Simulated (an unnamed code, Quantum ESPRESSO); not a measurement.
# SnSe2 (P-3m1): what goes wrong in a phonon run

What do faulty inputs do to a phonon run on SnSe2 (P-3m1)?

Program: Quantum ESPRESSO 7.5. Level of theory: DFT LDA, scalar-relativistic, plane waves, JTH PAW pseudopotentials. Results are calculated unless marked as measured.

## Step 1: The starting structure

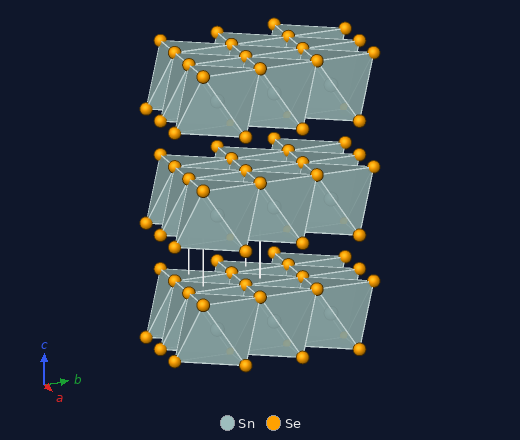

The cell as given, slightly off an axis (tin teal, selenium orange). 2×2×2 cells are drawn. Some periodic images of atoms are drawn too.

## Step 2: Ground state

The response is built on this ground state, so it is converged far tighter than an energy would need. With a gap, occupations are fixed, which also allows the response to an electric field.

scf.in reads:

```
&CONTROL
  calculation = 'scf'
  prefix      = 'x'
  outdir      = './tmp'
  pseudo_dir  = './pseudo'
  tprnfor     = .true.
  tstress     = .true.
/
&SYSTEM
  ibrav       = 4
  celldm(1)   = 7.1804613
  celldm(3)   = 1.5388184
  nat         = 3
  ntyp        = 2
  ecutwfc     = 40.0
  ecutrho     = 200.0
  occupations = 'fixed'
  nbnd        = 15
/
&ELECTRONS
  conv_thr         = 1.0d-12
  mixing_beta      = 0.7
  electron_maxstep = 100
/
ATOMIC_SPECIES
 Sn    118.7100  Sn.upf
 Se     78.9710  Se.upf
ATOMIC_POSITIONS crystal
 Sn     0.000000000   0.000000000   0.000000000
 Se     0.333333333   0.666666667   0.269709299
 Se     0.666666667   0.333333333   0.730290701
K_POINTS automatic
 9 9 4 0 0 0
```

Run with:

```bash
> OMP_NUM_THREADS=1 mpirun -n 4 pw.x -nk 4 -in scf.in > scf.out
```

The log of the run:

```text
[banners, grids, parts of the stress and lines that vanish by symmetry left out]
Program PWSCF v.7.5
     file Sn.upf: wavefunction(s)  0S 5P 0P 4D 0D renormalized
     file Se.upf: wavefunction(s)  0S 4P 0P renormalized
[...]
kinetic-energy cutoff     =      40.0000  Ry
     charge density cutoff     =     200.0000  Ry
     scf convergence threshold =      1.0E-12
[...]
Exchange-correlation= SLA PW NOGX NOGC
                           (   1   4   0   0   0   0   0)
[...]
12 Sym. Ops., with inversion, found
[...]
number of k points=    43
[...]
End of self-consistent calculation
[...]
highest occupied, lowest unoccupied level (ev):     7.1747    7.4948
!    total energy              =    -797.21708868 Ry
[...]
convergence has been achieved in  13 iterations
[...]
atom    1 type  1   force =     0.00000000    0.00000000    0.00000000
     atom    2 type  2   force =     0.00000000    0.00000000   -0.00000570
     atom    3 type  2   force =     0.00000000    0.00000000    0.00000570
     Total force =     0.000008     Total SCF correction =     0.000001
[...]
total   stress  (Ry/bohr**3)                   (kbar)     P=        0.74
[...]
XML data file, charge density, pseudopotentials, collected wavefunctions

   JOB DONE.
```

Wall time 11 s (4 MPI ranks of Intel Xeon 6975P-C (Granite Rapids), shared host); 42 s of CPU time.

Read from the output:

* volume per atom: 24.37 Å³
* pressure: 0.074 GPa
* gap on the k-mesh: 0.3201 eV

The cell stands at 0.074 GPa, close enough for phonons.

## Step 3: Linear response at Γ

At q = 0 one unit cell holds all displacements; symmetry groups them into irreducible representations that are solved one by one. The response to a field gives ε∞ and the Born charges, which polar modes need.

ph.in reads:

```
phonons
&INPUTPH
  prefix = 'x'
  outdir = './tmp'
  fildyn = 'g.dyn'
  tr2_ph = 1.0d-18
  epsil  = .true.
/
0.000000000000 0.000000000000 0.000000000000
```

Run with:

```bash
> OMP_NUM_THREADS=1 mpirun -n 4 ph.x -nk 4 -in ph.in > ph.out
```

The log of the run:

```text
[banners, grids, parts of the stress and lines that vanish by symmetry left out]
[banner, memory and clock lines left out]
Program PHONON v.7.5

     ./tmp/x.save/

     file Sn.upf: wavefunction(s)  0S 5P 0P 4D 0D renormalized
     file Se.upf: wavefunction(s)  0S 4P 0P renormalized

     IMPORTANT: XC functional enforced from input :
     Exchange-correlation= PW
                           (   1   4   0   0   0   0   0)
     Any further DFT definition will be discarded
     Please, verify this is what you really want

     G-vector sticks info

     Check: negative core charge=   -0.000015

     negative rho (up, down):  5.375E-04 0.000E+00
     Reading collected, re-writing distributed wavefunctions in ./tmp/

     Number and degeneracy of irreps per q-point
       N         xq(1)         xq(2)         xq(3)   N irreps
       1   0.000000000   0.000000000   0.000000000       6
        1   2   1   1   2   2

     Calculation of q =    0.0000000   0.0000000   0.0000000

     phonons

     bravais-lattice index     =            4
     lattice parameter (alat)  =       7.1805  a.u.
     unit-cell volume          =     493.3726 (a.u.)^3
     number of atoms/cell      =            3
     number of atomic types    =            2
     kinetic-energy cut-off    =      40.0000  Ry
     charge density cut-off    =     200.0000  Ry
     convergence threshold     =      1.0E-18
     beta                      =       0.7000
     number of iterations used =            4
     Exchange-correlation= PW
                           (   1   4   0   0   0   0   0)

     celldm(1)=    7.18046  celldm(2)=    0.00000  celldm(3)=    1.53882
     celldm(4)=    0.00000  celldm(5)=    0.00000  celldm(6)=    0.00000

     crystal axes: (cart. coord. in units of alat)
               a(1) = (  1.0000  0.0000  0.0000 )
               a(2) = ( -0.5000  0.8660  0.0000 )
               a(3) = (  0.0000  0.0000  1.5388 )

     reciprocal axes: (cart. coord. in units 2 pi/alat)
               b(1) = (  1.0000  0.5774 -0.0000 )
               b(2) = (  0.0000  1.1547  0.0000 )
               b(3) = (  0.0000 -0.0000  0.6498 )

     Atoms inside the unit cell:

     Cartesian axes

     site n.  atom      mass           positions (alat units)
        1  Sn    118.7100   tau(    1) = (    0.00000    0.00000    0.00000  )
        2  Se     78.9710   tau(    2) = (   -0.00000    0.57735    0.41503  )
        3  Se     78.9710   tau(    3) = (    0.50000    0.28868    1.12378  )

     Computing dynamical matrix for
                    q = (   0.0000000   0.0000000   0.0000000 )

     13 Sym.Ops. (with q -> -q+G )

     G cutoff =  261.2011  (  23611 G-vectors)     FFT grid: ( 36, 36, 50)
     G cutoff =  208.9609  (  16923 G-vectors)  smooth grid: ( 30, 30, 45)
     number of k points=    43
                       cart. coord. in units 2pi/alat
        k(    1) = (   0.0000000   0.0000000   0.0000000), wk =   0.0061728
        k(    2) = (   0.0000000   0.0000000   0.1624623), wk =   0.0123457
        k(    3) = (   0.0000000   0.0000000  -0.3249246), wk =   0.0061728
        [... further k-points left out ...]

     PseudoPot. # 1 for Sn read from file:
     ./pseudo/Sn.upf
     Pseudo is Projector augmented-wave + core cor, Zval = 14.0
     Shape of augmentation charge: BESSEL
     Using radial grid of 1090 points,  6 beta functions with:
                l(1) =   0
                l(2) =   0
                l(3) =   1
                l(4) =   1
                l(5) =   2
                l(6) =   2
     Q(r) pseudized with 0 coefficients

     PseudoPot. # 2 for Se read from file:
     ./pseudo/Se.upf
     Pseudo is Projector augmented-wave + core cor, Zval =  6.0
     Shape of augmentation charge: BESSEL
     Using radial grid of 1059 points,  4 beta functions with:
                l(1) =   0
                l(2) =   0
                l(3) =   1
                l(4) =   1
     Q(r) pseudized with 0 coefficients

     Mode symmetry, D_3d (-3m)  point group:

     Electric field:
     Dielectric constant
     Born effective charges as d Force / d E

     Atomic displacements:
     There are    6 irreducible representations

     Representation     1      1 modes -  To be done

     Representation     2      2 modes -  To be done

     Representation     3      1 modes -  To be done

     Representation     4      1 modes -  To be done

     Representation     5      2 modes -  To be done

     Representation     6      2 modes -  To be done

     Alpha used in Ewald sum =   1.9000

     negative rho (up, down):  5.375E-04 0.000E+00

     Electric Fields Calculation

      iter #   1   av.it.:   7.6
      thresh= 1.000E-02 alpha_mix =  0.700 |ddv_scf|^2 =  5.945E-06

      iter #   2   av.it.:  12.1
      thresh= 2.438E-04 alpha_mix =  0.700 |ddv_scf|^2 =  1.386E-05

      iter #   3   av.it.:   9.6
      thresh= 3.723E-04 alpha_mix =  0.700 |ddv_scf|^2 =  7.187E-09

      iter #   4   av.it.:  13.2
      thresh= 8.478E-06 alpha_mix =  0.700 |ddv_scf|^2 =  1.328E-10

      iter #   5   av.it.:  12.9
      thresh= 1.153E-06 alpha_mix =  0.700 |ddv_scf|^2 =  6.505E-12

      iter #   6   av.it.:  12.6
      thresh= 2.551E-07 alpha_mix =  0.700 |ddv_scf|^2 =  1.467E-13

      iter #   7   av.it.:  12.6
      thresh= 3.830E-08 alpha_mix =  0.700 |ddv_scf|^2 =  9.339E-15

      iter #   8   av.it.:  12.8
      thresh= 9.664E-09 alpha_mix =  0.700 |ddv_scf|^2 =  5.967E-16

      iter #   9   av.it.:  12.4
      thresh= 2.443E-09 alpha_mix =  0.700 |ddv_scf|^2 =  4.218E-17

      iter #  10   av.it.:  12.0
      thresh= 6.495E-10 alpha_mix =  0.700 |ddv_scf|^2 =  1.251E-18

      iter #  11   av.it.:  12.8
      thresh= 1.119E-10 alpha_mix =  0.700 |ddv_scf|^2 =  3.569E-20

     End of electric fields calculation

          Dielectric constant in cartesian axis

          (      16.159288679      -0.000000000       0.000000000 )
          (      -0.000000000      16.159288679       0.000000000 )
          (       0.000000000       0.000000000      17.789740005 )

          Effective charges (d Force / dE) in cartesian axis without acoustic sum rule applied (asr)

           atom    1  Sn    Mean Z*:        4.44196
      Ex  (        5.29591       -0.00000        0.00000 )
      Ey  (       -0.00000        5.29591        0.00000 )
      Ez  (        0.00000       -0.00000        2.73405 )
           atom    2  Se    Mean Z*:       -2.24914
      Ex  (       -2.70280       -0.00000        0.00000 )
      Ey  (        0.00000       -2.70280       -0.00000 )
      Ez  (        0.00000        0.00000       -1.34182 )
           atom    3  Se    Mean Z*:       -2.24914
      Ex  (       -2.70280       -0.00000        0.00000 )
      Ey  (        0.00000       -2.70280        0.00000 )
      Ez  (        0.00000        0.00000       -1.34182 )

          Effective charges Sum: Mean:       -0.05633
             -0.10969       -0.00000        0.00000
             -0.00000       -0.10969        0.00000
              0.00000        0.00000        0.05041

          Effective charges (d Force / dE) in cartesian axis with asr applied:
           atom    1  Sn    Mean Z*:        4.46073
      E*x (        5.33247       -0.00000       -0.00000 )
      E*y (       -0.00000        5.33247       -0.00000 )
      E*z (        0.00000       -0.00000        2.71724 )
           atom    2  Se    Mean Z*:       -2.23037
      E*x (       -2.66624        0.00000        0.00000 )
      E*y (        0.00000       -2.66624       -0.00000 )
      E*z (        0.00000        0.00000       -1.35862 )
           atom    3  Se    Mean Z*:       -2.23037
      E*x (       -2.66624        0.00000       -0.00000 )
      E*y (        0.00000       -2.66624        0.00000 )
      E*z (        0.00000        0.00000       -1.35862 )

     Representation #   1 mode #   1

     Self-consistent Calculation

      iter #   1   av.it.:   6.1
      thresh= 1.000E-02 alpha_mix =  0.700 |ddv_scf|^2 =  2.146E-05

      iter #   2   av.it.:  10.8
      thresh= 4.632E-04 alpha_mix =  0.700 |ddv_scf|^2 =  4.492E-05

      iter #   3   av.it.:  10.0
      thresh= 6.702E-04 alpha_mix =  0.700 |ddv_scf|^2 =  6.367E-08

[...]
End of self-consistent calculation

     Convergence has been achieved

     Representation #   2 modes #   2   3

     Self-consistent Calculation

[...]
End of self-consistent calculation

     Convergence has been achieved

     Representation #   3 mode #   4

     Self-consistent Calculation

[...]
End of self-consistent calculation

     Convergence has been achieved

     Representation #   4 mode #   5

     Self-consistent Calculation

[...]
End of self-consistent calculation

     Convergence has been achieved

     Representation #   5 modes #   6   7

     Self-consistent Calculation

[...]
End of self-consistent calculation

     Convergence has been achieved

     Representation #   6 modes #   8   9

     Self-consistent Calculation

[...]
iter #   3   av.it.:  12.4
      thresh= 5.123E-05 alpha_mix =  0.700 |ddv_scf|^2 =  1.091E-09

      iter #   4   av.it.:  13.5
      thresh= 3.303E-06 alpha_mix =  0.700 |ddv_scf|^2 =  2.113E-10

      iter #   5   av.it.:  12.5
      thresh= 1.454E-06 alpha_mix =  0.700 |ddv_scf|^2 =  5.548E-11

      iter #   6   av.it.:  12.5
      thresh= 7.448E-07 alpha_mix =  0.700 |ddv_scf|^2 =  7.222E-13

      iter #   7   av.it.:  12.5
      thresh= 8.498E-08 alpha_mix =  0.700 |ddv_scf|^2 =  5.833E-15

      iter #   8   av.it.:  12.6
      thresh= 7.637E-09 alpha_mix =  0.700 |ddv_scf|^2 =  1.018E-17

      iter #   9   av.it.:  12.9
      thresh= 3.191E-10 alpha_mix =  0.700 |ddv_scf|^2 =  1.103E-19

     End of self-consistent calculation

     Convergence has been achieved

     Number of q in the star =    1
     List of q in the star:
          1   0.000000000   0.000000000   0.000000000

          Dielectric constant in cartesian axis

          (      16.159288679      -0.000000000       0.000000000 )
          (      -0.000000000      16.159288679       0.000000000 )
          (       0.000000000       0.000000000      17.789740005 )

          Effective charges (d Force / dE) in cartesian axis without acoustic sum rule applied (asr)

           atom    1  Sn    Mean Z*:        4.44196
      Ex  (        5.29591       -0.00000        0.00000 )
      Ey  (       -0.00000        5.29591        0.00000 )
      Ez  (        0.00000       -0.00000        2.73405 )
           atom    2  Se    Mean Z*:       -2.24914
      Ex  (       -2.70280       -0.00000        0.00000 )
      Ey  (        0.00000       -2.70280       -0.00000 )
      Ez  (        0.00000        0.00000       -1.34182 )
           atom    3  Se    Mean Z*:       -2.24914
      Ex  (       -2.70280       -0.00000        0.00000 )
      Ey  (        0.00000       -2.70280        0.00000 )
      Ez  (        0.00000        0.00000       -1.34182 )

          Effective charges Sum: Mean:       -0.05633
             -0.10969       -0.00000        0.00000
             -0.00000       -0.10969        0.00000
              0.00000        0.00000        0.05041

          Effective charges (d Force / dE) in cartesian axis with asr applied:
           atom    1  Sn    Mean Z*:        4.46073
      E*x (        5.33247       -0.00000       -0.00000 )
      E*y (       -0.00000        5.33247       -0.00000 )
      E*z (        0.00000       -0.00000        2.71724 )
           atom    2  Se    Mean Z*:       -2.23037
      E*x (       -2.66624        0.00000        0.00000 )
      E*y (        0.00000       -2.66624       -0.00000 )
      E*z (        0.00000        0.00000       -1.35862 )
           atom    3  Se    Mean Z*:       -2.23037
      E*x (       -2.66624        0.00000       -0.00000 )
      E*y (        0.00000       -2.66624        0.00000 )
      E*z (        0.00000        0.00000       -1.35862 )

     Diagonalizing the dynamical matrix

     q = (    0.000000000   0.000000000   0.000000000 )

 **************************************************************************
     freq (    1) =      -0.039160 [THz] =      -1.306231 [cm-1]
     freq (    2) =       0.018434 [THz] =       0.614879 [cm-1]
     freq (    3) =       0.018434 [THz] =       0.614879 [cm-1]
     freq (    4) =       3.875474 [THz] =     129.271899 [cm-1]
     freq (    5) =       3.875474 [THz] =     129.271899 [cm-1]
     freq (    6) =       4.340283 [THz] =     144.776250 [cm-1]
     freq (    7) =       4.340283 [THz] =     144.776250 [cm-1]
     freq (    8) =       5.417911 [THz] =     180.722054 [cm-1]
     freq (    9) =       7.248196 [THz] =     241.773787 [cm-1]
 **************************************************************************

     Mode symmetry, D_3d (-3m)  point group:

     freq (   1-   1) =         -1.3  [cm-1]   --> A_2u L_2'       I
     freq (   2-   3) =          0.6  [cm-1]   --> E_u  L_3'       I
     freq (   4-   5) =        129.3  [cm-1]   --> E_g  L_3        R
     freq (   6-   7) =        144.8  [cm-1]   --> E_u  L_3'       I
     freq (   8-   8) =        180.7  [cm-1]   --> A_1g L_1        R
     freq (   9-   9) =        241.8  [cm-1]   --> A_2u L_2'       I
```

The job ended after 3.4 min (4 MPI ranks; 14 min of CPU time).

Numbers from this step:

```yaml
miss_of_the_charge_sum_rule: 0.1097 e
largest_acoustic_frequency_at_the_zone_centre_before_the_sum_rule: -1.31 cm⁻¹
highest_optical_zone_centre_mode_no_lo_to_term: 241.8 cm⁻¹
lowest_optical_zone_centre_mode: 129.3 cm⁻¹
mean_high_frequency_dielectric_constant: 16.70
largest_born_charge_in_size_third_of_the_trace: 4.442 e
```

Born charge (rows field, columns displacement), before the sum rule (e), principal values of the symmetric part by kind of site:

```
atom  atoms with these values    low  middle   high   mean
 Sn1                        1   2.73    5.30   5.30   4.44
 Se2                        2  -2.70   -2.70  -1.34  -2.25
```

In full for Sn1:

```
5.30 0.00 0.00
0.00 5.30 0.00
0.00 0.00 2.73
```

High-frequency dielectric tensor:

```
16.16  0.00  0.00
 0.00 16.16  0.00
 0.00  0.00 17.79
```

The acoustic modes at Γ come out as far as 1.3 cm⁻¹ from zero, where they should vanish, a small numerical error; the Born charges miss their sum rule by 0.11 e, too much: mesh or cutoff is short for the field response.

## Step 4: Linear response at Γ: a misspelt key

It starts from a fresh copy of the ground state of step 2.

Edit ph.in of step 3 so:

```diff
@@ -4,5 +4,6 @@
   outdir = './tmp'
-  fildyn = 'g.dyn'
+  fildyn = 'b.dyn'
   tr2_ph = 1.0d-18
   epsil  = .true.
+  tr2ph  = 1.0d-14
 /
```

The log of the run:

```text
[banner, memory and clock lines left out]
Program PHONON v.7.5

 %%%%%%%%%%%%%%%%%%%%%%%%%%%%%%%%%%%%%%%%%%%%%%%%%%%%%%%%%%%%%%%%%%%%%%%%%%%%%%
     Error in routine  read_namelists (1):
      bad line in namelist &inputph: "  tr2ph  = 1.0d-14" (error could be in the previous line)
 %%%%%%%%%%%%%%%%%%%%%%%%%%%%%%%%%%%%%%%%%%%%%%%%%%%%%%%%%%%%%%%%%%%%%%%%%%%%%%

     stopping ...
```

Elapsed: 0.67 s, on 4 MPI ranks.

The program refused the input: “Error in routine read_namelists (1): bad line in namelist &inputph: " tr2ph = 1.0d-14" (error could be in the previous line)”.

The fault: a misspelt key.

The parser knows a fixed set of names; the spelling has to be mended.

## Step 5: Zone-centre response: a prefix that no ground state has

A fault is put into the input on purpose.

It starts from a fresh copy of the ground state of step 2.

ph.in reads:

```
phonons
&INPUTPH
  prefix = 'y'
  outdir = './tmp'
  fildyn = 'b.dyn'
  tr2_ph = 1.0d-18
  epsil  = .true.
/
0.000000000000 0.000000000000 0.000000000000
```

The log of the run:

```text
[banner, memory and clock lines left out]
Program PHONON v.7.5

     ./tmp/y.save/
     Message from routine qexsd_readschema :
     xml data file ./tmp/y.save/data-file-schema.xml not found

 %%%%%%%%%%%%%%%%%%%%%%%%%%%%%%%%%%%%%%%%%%%%%%%%%%%%%%%%%%%%%%%%%%%%%%%%%%%%%%
     Error in routine read_xml_file (1):
     fatal error reading xml file
 %%%%%%%%%%%%%%%%%%%%%%%%%%%%%%%%%%%%%%%%%%%%%%%%%%%%%%%%%%%%%%%%%%%%%%%%%%%%%%

     stopping ...
```

It took 0.65 s on 4 MPI ranks.

The program refused the input: “Error in routine read_xml_file (1): fatal error reading xml file”.

The fault: a prefix that no ground state has.

prefix and outdir have to be those of the pw.x run.

## Step 6: Outcome

```
A misspelt key (ph.x)                    : refused: Error in routine read_namelists (1): bad line in namelist &inputph: " tr2ph = 1.0d-14" (error could be in the previous line)
A prefix that no ground state has (ph.x) : refused: Error in routine read_xml_file (1): fatal error reading xml file
```

**Reading.** An error message ends the chain for a misspelt key and a prefix that no ground state has.

[Host names and launcher messages were left out of these logs when they were recorded.]

[Logs are printed without paths, hosts, clocks, repeated set-up lines and the standing remarks that a program may print on its own settings, such as how far it seeks lower states.]

[Hosts, paths, dates, database ids (printed as entryN), source tags and the programs' standing remarks are cut or masked in the printed files.]
